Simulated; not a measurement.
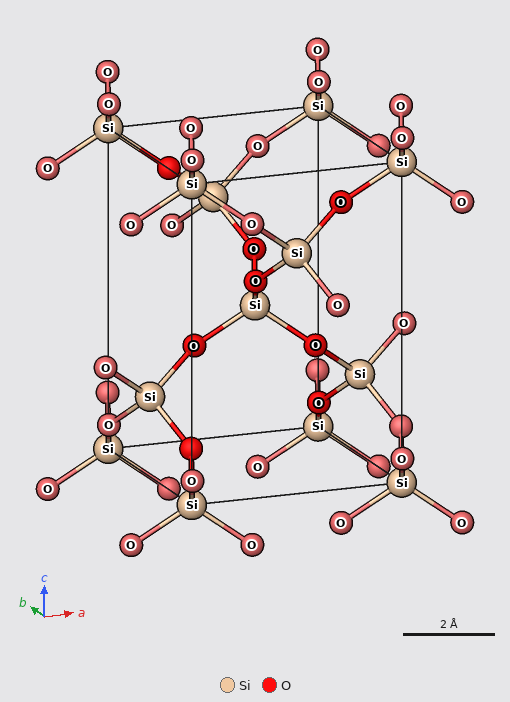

**Figure 1.** The structure as given in the input (ball-and-stick view of the cell 2 times as large as that of the calculation, set on its symmetry axes, seen slightly off an axis; neighbours outside the cell are drawn fainter). Near neighbours in the crystal (not all of them lie inside the picture): Si has 4 O at 1.62 Å; O has 2 Si at 1.62 Å.

**Single-point calculation of SiO2**

System: SiO2 (I-42d, 6 atoms in the cell).
Method: DFT PBEsol, scalar-relativistic, plane waves, PAW, no spin polarisation.

The structure derives from an entry of the Crystallography Open Database. It belongs to a series of runs on one base structure; here: formal polarisation by the Berry phase.

**Input**
```yaml
crystal:
  lattice:
    - [-2.4907607053, 2.4907607053, 3.6688662471]
    - [2.4907607053, -2.4907607053, 3.6688662471]
    - [2.4907607053, 2.4907607053, -3.6688662471]
  atoms:
    - { symbol: Si, position: [0.0, 0.0, 0.0] }
    - { symbol: Si, position: [0.75, 0.25, 0.5] }
    - { symbol: O, position: [0.9713791132, 0.625, 0.8463791132] }
    - { symbol: O, position: [0.375, 0.2213791132, 0.3463791132] }
    - { symbol: O, position: [0.7786208868, 0.125, 0.1536208868] }
    - { symbol: O, position: [0.875, 0.0286208868, 0.6536208868] }
basis:
  ecutwfc: 420
  ecutrho_ratio: 4
kpoints:
  mp_grid: { grid: [8, 8, 8] }
hamiltonian:
  xc: pbesol
scf:
  occupations: { method: fixed }
  convergence: { dr2_threshold: 1.0e-11 }
output:
  forces: true
  stress: true
  eigenvalues: true
  polarization: {}
```

Run on 8 threads of Intel Xeon (Sapphire Rapids), 64 GiB of memory available, shared host.

Command:
```bash
dft run input.yaml --threads 8 --pin off --max-ram 15360MiB --backend cpu --events-out ev --progress --plain --runs-dir out
```

**What the program printed**
```
Engine: dft, x86_64-unknown-linux-gnu
Pseudopotentials: kind: paw
Pseudopotential: Si, paw, valence charge 4, recommended cutoff 420 eV (normal), Si.paw
Pseudopotential: O, paw, valence charge 6, recommended cutoff 420 eV (normal), O.paw
Functional definition: PBEsol
  exchange = pbesol_x
  correlation = pbesol_c
Crystal: 6 atoms, lattice volume = 91.045 Å³
Basis set: ecut = 420 eV, 1817 PW (Γ), exchange–correlation on 72×72×72 points (8 copies of the dense FFT grid, shifted against one another)
Bands: 22, of which v1, the nominal top of the filled ones, is band 16 counted from 1 (15 counted from 0)
Symmetry: 8 space group operations
Space group: I-42d (ITA 122), of the structure as read, at distance tolerance 4.5e-5 Å
k-points: 59 of 512 (time reversal used)
Non-local potential: Si, projectors of the file, l = 0: 2, l = 1: 2, l = 2: 2
Non-local potential: O, projectors of the file, l = 0: 2, l = 1: 2, l = 2: 1
PAW form: soft (Blöchl's): semilocal exchange-correlation on the pseudo side does not see the compensation charge
PAW frozen core: Si, regenerated for the run's functional, and the local potential with it (the file was generated under x = pbe(κ = 0.804, μ = 0.2195149727645171), c = pbe(β = 0.06672455060314922))
PAW frozen core: O, regenerated for the run's functional, and the local potential with it (the file was generated under x = pbe(κ = 0.804, μ = 0.2195149727645171), c = pbe(β = 0.06672455060314922))
PAW one-centre angular grid: Si, 110 points (default); XC on 64 Gauss nodes
PAW one-centre angular grid: O, 110 points (default); XC on 64 Gauss nodes
Initial density: superposition of atomic densities (neutral atoms: chi_scale 0, normalization atom), corrected by the library's trained network
Initial wavefunctions: pseudopotential atomic-orbital guess
Functional: x = pbesol(κ = 0.804, μ = 0.12345679012345678), c = pbesol(β = 0.046)
SCF iter   1: F=—  HF=-3493.265331 eV  |F-HF|=—  |Δ(HF+E_count)|=         —  Δρ=1.02e-2  dr2=7.01e-2  ethr=1.77e-3  ⟨swp⟩=5.0  Hψ=6590  notcnv=0  defer=213
preconditioner: auto → none  [insulator: Δε(μ)=5.698 eV  Ē_g=16.400 eV  n_scr=14 (ndim 8)  ℏωp=22.0 eV  f_vac=0.255  ε∞_Penn≈2.8]
SCF iter   2: F=—  HF=-3493.249462 eV  |F-HF|=—  |Δ(HF+E_count)|=   1.59e-2  Δρ=3.94e-3  dr2=8.94e-3  ethr=2.19e-4  ⟨swp⟩=2.1  Hψ=2660  notcnv=0  defer=233
SCF iter   3: F=—  HF=-3493.246769 eV  |F-HF|=—  |Δ(HF+E_count)|=   2.69e-3  Δρ=4.72e-4  dr2=5.96e-5  ethr=2.79e-5  ⟨swp⟩=2.0  Hψ=2026  notcnv=0  defer=236
SCF iter   4: F=—  HF=-3493.247082 eV  |F-HF|=—  |Δ(HF+E_count)|=   3.13e-4  Δρ=9.78e-5  dr2=6.57e-6  ethr=1.86e-7  ⟨swp⟩=2.0  Hψ=2262  notcnv=0  defer=236
SCF iter   5: F=—  HF=-3493.247081 eV  |F-HF|=—  |Δ(HF+E_count)|=   4.31e-7  Δρ=1.95e-5  dr2=2.12e-7  ethr=2.05e-8  ⟨swp⟩=2.6  Hψ=2216  notcnv=0  defer=108
SCF iter   6: F=—  HF=-3493.247081 eV  |F-HF|=—  |Δ(HF+E_count)|=   1.19e-7  Δρ=1.09e-6  dr2=5.71e-10  ethr=6.61e-10  ⟨swp⟩=2.1  Hψ=2045  notcnv=0  defer=102
SCF iter   7: F=—  HF=-3493.247081 eV  |F-HF|=—  |Δ(HF+E_count)|=  5.36e-10  Δρ=1.60e-7  dr2=1.44e-11  ethr=1.79e-12  ⟨swp⟩=2.0  Hψ=2135  notcnv=0  defer=102
SCF iter   8: F=-3493.247081 eV  HF=-3493.247081 eV  |F-HF|=9.09e-13  |Δ(HF+E_count)|=  2.73e-12  Δρ=1.93e-8  dr2=2.22e-13  ethr=1.00e-12  ⟨swp⟩=13.9  Hψ=8667  notcnv=0
SCF 1 converged in 8 iterations: F = -3493.247081 eV  dr2 = 2.22e-13
  greatest PAW one-centre occupation: 0.860 electrons in one spin orbital (limit 2), on the O atom at site 5 (counted from 0), in its partial waves of l = 0
```

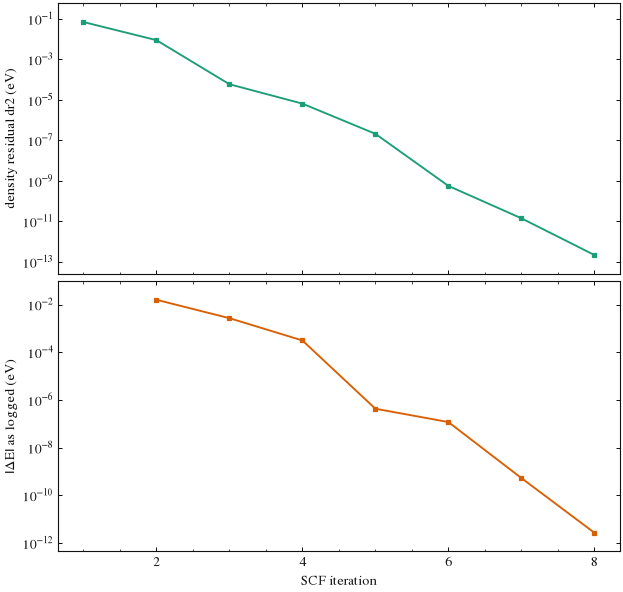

**Figure 2.** Convergence of the self-consistent field: density residual dr2 and size of the energy change against the SCF iteration. The residual falls at every step.

```
NSCF: frozen V_eff on 62 k-points
SCF converged after 8 iterations
Free energy (F): -3493.247081 eV
Harris-Foulkes:  -3493.247081 eV  (|F-HF|=9.09e-13)
Internal energy: -3493.247081 eV  (E = F + TS)
E sigma→0 (E₀):  -3493.247081 eV
Fermi energy:    0.603832 eV
--- Per-component energies (eV) ---
  E_band       = -193.602475
  E_kinetic    = 801.547093
  E_local      = -2350.621852  (includes V_loc(G=0)·N_el)
  E_nonlocal   = 241.974177
  E_hartree    = 868.415941
  E_xc         = -402.809466
  E_vxc        = -470.247862  (∫ρ·V_xc dr)
  E_paw        = -1611.840506  (= ΣΔE_a)
  E_vpaw       = -153.096331  (= ΣTr[D̂ρ^β])
  E_aug_tail   = 0.010415  (compensation charges beyond the density's cutoff)
  E_ewald      = -1040.127155
  E_core_change = 0.204273  (= ΣΔE_core)
  E_smearing   = -0.000000  (= −TS)
  E_closure    = 0.000000  (closes the sum)
  Σ components = -3493.247081   (vs F -3493.247081, Δ=0.00e0)
--- Forces (eV/Å), atoms counted from 1 ---
  atom   1  Si     0.00000000     0.00000000    -0.00000000
  atom   2  Si    -0.00000000    -0.00000000     0.00000000
  atom   3  O      0.00000000     0.00010272     0.00000000
  atom   4  O      0.00010272    -0.00000000     0.00000000
  atom   5  O      0.00000000    -0.00010272    -0.00000000
  atom   6  O     -0.00010272    -0.00000000     0.00000000
  max |Σ_I F_I| component: 7.63e-17 eV/Å
--- Stress (GPa, compression-positive) ---
        0.018548       0.000000       0.000000
        0.000000       0.018548      -0.000000
        0.000000      -0.000000      -0.003889
  P = ⅓ Tr σ = 0.0111 GPa (0.111 kbar)
--- Band table (eV; the first three rows and the last of 59) ---
  k-point 0: bands = ["-18.4723", "-16.3977", "-16.3977", "-16.3349", "-8.6124", "-4.9006", "-4.9006", "-4.6292", "-1.9213", "-1.4837", "-0.9866", "-0.9866", "-0.9307", "-0.0905", "0.6038", "0.6038", "6.4198", "9.2701", "11.0156", "11.0156", "11.1222", "12.4576"]
  k-point 1: bands = ["-18.4091", "-16.5026", "-16.4014", "-16.3429", "-8.4500", "-5.0398", "-4.8223", "-4.5455", "-1.9626", "-1.4314", "-1.1773", "-0.9969", "-0.9886", "-0.0582", "0.5560", "0.5581", "6.7502", "9.4625", "10.4882", "10.9072", "11.6943", "12.2156"]
  k-point 2: bands = ["-18.2246", "-16.7827", "-16.4091", "-16.3641", "-8.0012", "-5.3959", "-4.6154", "-4.3861", "-2.0719", "-1.5475", "-1.3289", "-1.1707", "-0.9651", "-0.0366", "0.4337", "0.4482", "7.6062", "9.9037", "10.1724", "10.7221", "11.9702", "12.0562"]
  k-point 58: bands = ["-17.5552", "-17.5552", "-16.4312", "-16.4312", "-6.4551", "-6.4551", "-4.3200", "-4.3200", "-1.8730", "-1.8730", "-1.4801", "-1.4801", "-0.8629", "-0.8629", "0.2828", "0.2828", "9.4110", "9.4110", "10.7233", "10.7233", "12.1099", "12.1099"]
--- Formal polarisation (Berry phase): one branch of a lattice of values; only differences between neighbouring runs are physical ---
  axis  mesh            electronic          ionic      p = total  spread (rad)  least overlap  resolved gap  δp at fixed H ≤   (phases in cycles; p mod 2; gap in eV; gap and δp judge the states as solved, not the mesh's step, its correction or the SCF's stop)
  b1    8×8×8          -0.00000000    21.00000000    21.00000000      0.011440         0.9832        5.8159           1.4e-6
  b2    8×8×8          -0.00000000     7.00000000     7.00000000      0.011440         0.9832        5.8159           1.4e-6
  b3    8×8×8           0.00000000    14.00000000    14.00000000      0.000000         0.9808        5.8159           1.5e-6
  quantum along a1:   0.11172710 e/Å² =   179.006554 µC/cm²
  quantum along a2:   0.11172710 e/Å² =   179.006554 µC/cm²
  quantum along a3:   0.11172710 e/Å² =   179.006554 µC/cm²
  P = ( -0.00000000,   0.76600950,   0.56416226) e/Å² = (   -0.000000,  1227.282520,   903.887597) µC/cm²  (mod the quanta)
```

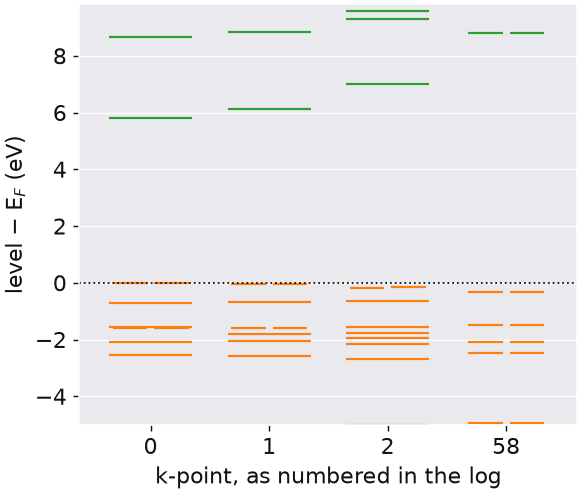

**Figure 3.** Kohn–Sham levels near the Fermi level (dotted) at the few k-points that the log prints; levels within 0.02 eV of each other stand side by side. Among these points the highest filled and lowest empty levels are 5.82 eV apart, which is the gap on the mesh.

**Key numbers**

| quantity | value |
| --- | --- |
| outcome | converged |
| space group (tolerance 0.01 Å) | I-42d (122) |
| electrons treated | 32 |
| free energy | −3493.2471 eV |
| Fermi energy | 0.604 eV |
| gap on the k-point mesh | 5.82 eV |
| pressure | 0.01 GPa |
| largest force (length of the vector) | under 0.001 eV/Å |
| wall time | 3.4 s (CPU time 23 s) |
| peak memory | 0.68 GiB |
